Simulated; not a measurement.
# Run report: C21H15N3, single-point calculation

- system: C21H15N3 (2,4,6-triphenyltriazine), SMILES c1ccc(-c2nc(-c3ccccc3)nc(-c3ccccc3)n2)cc1
- method: RKS LC-wPBE with omega 0.15 1/bohr/def2-SVP

The geometry comes from this level: r2SCAN-D4/def2-SVP.

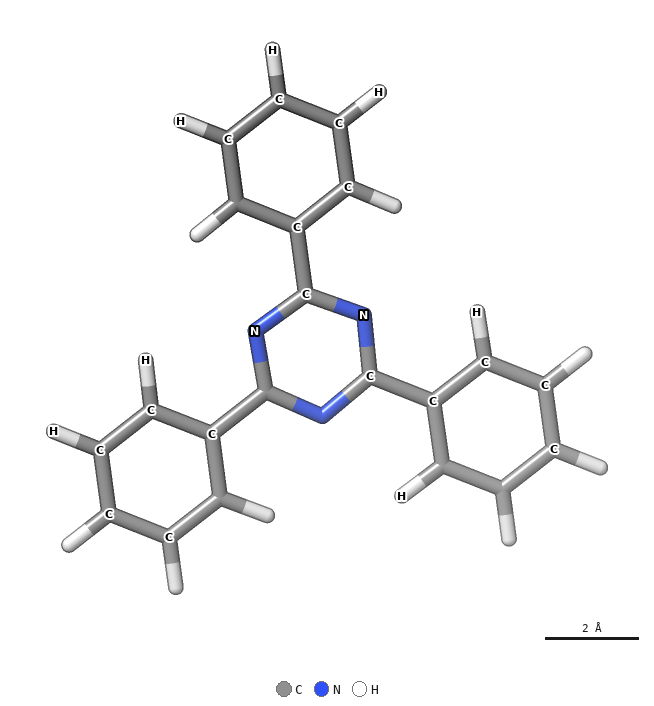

**Figure 1.** The structure (stick view, seen on its broad side). Bond lengths as drawn: C–C 1.39 to 1.48 Å, C–H 1.09 Å and C–N 1.34 Å.

## Input file
```yaml
crystal:
  periodic: [false, false, false]
  atoms:
    - {symbol: C, position_ang: [-2.058511, 5.202273, 0.110634]}
    - {symbol: C, position_ang: [-0.676795, 4.997394, 0.024562]}
    - {symbol: C, position_ang: [-0.161699, 3.701889, -0.003400]}
    - {symbol: C, position_ang: [-1.026995, 2.595255, 0.054974]}
    - {symbol: C, position_ang: [-0.482516, 1.219242, 0.025739]}
    - {symbol: N, position_ang: [0.846761, 1.071746, -0.060477]}
    - {symbol: C, position_ang: [1.294668, -0.191183, -0.084020]}
    - {symbol: C, position_ang: [2.755842, -0.407010, -0.179404]}
    - {symbol: C, position_ang: [3.632342, 0.690483, -0.242942]}
    - {symbol: C, position_ang: [5.008573, 0.484835, -0.333151]}
    - {symbol: C, position_ang: [5.524152, -0.815910, -0.360786]}
    - {symbol: C, position_ang: [4.656794, -1.912370, -0.297733]}
    - {symbol: C, position_ang: [3.279874, -1.711379, -0.207560]}
    - {symbol: N, position_ang: [0.502944, -1.271032, -0.026728]}
    - {symbol: C, position_ang: [-0.812294, -1.027963, 0.058289]}
    - {symbol: C, position_ang: [-1.728929, -2.188184, 0.124473]}
    - {symbol: C, position_ang: [-3.117995, -1.990558, 0.215177]}
    - {symbol: C, position_ang: [-3.979684, -3.085107, 0.277545]}
    - {symbol: C, position_ang: [-3.465527, -4.386420, 0.250148]}
    - {symbol: C, position_ang: [-2.083818, -4.589562, 0.159971]}
    - {symbol: C, position_ang: [-1.218447, -3.497941, 0.097378]}
    - {symbol: N, position_ang: [-1.349862, 0.199373, 0.087238]}
    - {symbol: C, position_ang: [-2.414163, 2.807548, 0.141420]}
    - {symbol: C, position_ang: [-2.924912, 4.104787, 0.168844]}
    - {symbol: H, position_ang: [-2.460993, 6.219463, 0.132354]}
    - {symbol: H, position_ang: [0.001745, 5.854151, -0.020987]}
    - {symbol: H, position_ang: [0.913267, 3.522204, -0.070410]}
    - {symbol: H, position_ang: [3.211508, 1.697812, -0.220173]}
    - {symbol: H, position_ang: [5.685187, 1.342913, -0.382344]}
    - {symbol: H, position_ang: [6.604271, -0.975470, -0.431647]}
    - {symbol: H, position_ang: [5.058213, -2.929684, -0.319209]}
    - {symbol: H, position_ang: [2.587588, -2.554324, -0.157508]}
    - {symbol: H, position_ang: [-3.500567, -0.968034, 0.235377]}
    - {symbol: H, position_ang: [-5.059408, -2.924623, 0.348023]}
    - {symbol: H, position_ang: [-4.143097, -5.244110, 0.299160]}
    - {symbol: H, position_ang: [-1.680337, -5.606059, 0.138441]}
    - {symbol: H, position_ang: [-0.137661, -3.636652, 0.026792]}
    - {symbol: H, position_ang: [-3.074395, 1.938969, 0.185936]}
    - {symbol: H, position_ang: [-4.005144, 4.263250, 0.236023]}
basis:
  gaussian: {orbitals: def2-SVP, fitting: {mean_field: def2-universal-jkfit}, initial_orbitals: start.molden}
hamiltonian: {xc: {name: LC-wPBE, parameters: {omega: 0.15/bohr}}}
scf: {omitted_lower_state_checks: [starts]}
output: {orbitals: {seedname: orbitals}}
```

Launch command:
```bash
dft run in.yaml --threads 2 --pin off --events-out ev --progress --plain --max-ram 32768MiB --backend cuda --devices 0, --max-vram 18GiB
```

## What the program printed
```
Functional definition: LC-wPBE
  name "LC-wPBE"
  cite "Vydrov & Scuseria, J. Chem. Phys. 125, 234109 (2006) doi:10.1063/1.2409292"
  cite "Heyd & Scuseria, J. Chem. Phys. 120, 7274 (2004) doi:10.1063/1.1668634"
  cite "Ernzerhof & Perdew, J. Chem. Phys. 109, 3313 (1998) doi:10.1063/1.476928"
  cite "Perdew, Burke & Ernzerhof, Phys. Rev. Lett. 77, 3865 (1996) doi:10.1103/PhysRevLett.77.3865"
  parent pbe
  parameter omega = 0.4/bohr
  exchange = pbe_x_sr(omega) + exact_x_lr(omega)
  correlation = pbe_c
  with omega = 0.15/bohr from the input
these checks for a lower state are left out or cut short: starts
2076 factors; integrals over basis functions are off by at most 2.2e-1 eV
2076 factors; integrals over basis functions are off by at most 2.2e-7 eV
mean field evaluation 1: about -26446.6220 eV, gradient 1.5e1 eV
mean field evaluation 2: about -26447.2271 eV, gradient 4.7e-1 eV
mean field evaluation 4: about -26447.2646 eV, gradient 1.0e-3 eV
mean field -26447.26456419 eV, -971.9190461341 hartree, gradient 8.2e-6 eV, S^2 0.000000; 0 other end points of the search recorded, 0 dependent functions left out
reference -26447.26456428 eV, -971.9190461375 hartree; 81, 81 occupied and 330, 330 virtual orbitals, 2076 factors
Total energy: -26447.26456428 eV, -971.9190461375 hartree
Checks for a lower state left out: starts
```

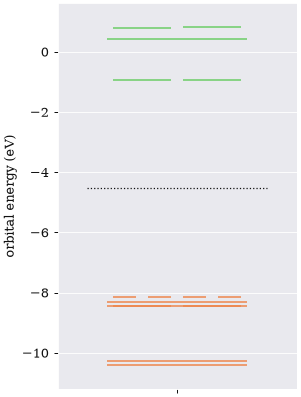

**Figure 2.** Orbital energies near the frontier; the dotted line parts filled from empty levels, and levels within 0.02 eV of each other stand side by side. Highest filled −8.14 eV, lowest empty −0.94 eV, 7.20 eV apart.

## Results in brief

| quantity | value |
| --- | --- |
| outcome | converged |
| total energy | −26447.2646 eV |
| SCF solution under orbital rotations | stable |
| HOMO | −8.14 eV |
| LUMO | −0.94 eV |
| hardware | 2 CPU threads and a GPU, shared host |
| wall time | 4.5 s (CPU time 6.1 s) |
| peak memory | 1.2 GiB |

Hardware used: one NVIDIA H100 GPU, with 2 threads of AMD EPYC 7R13. The machine and GPU were shared, and the program was a development build.
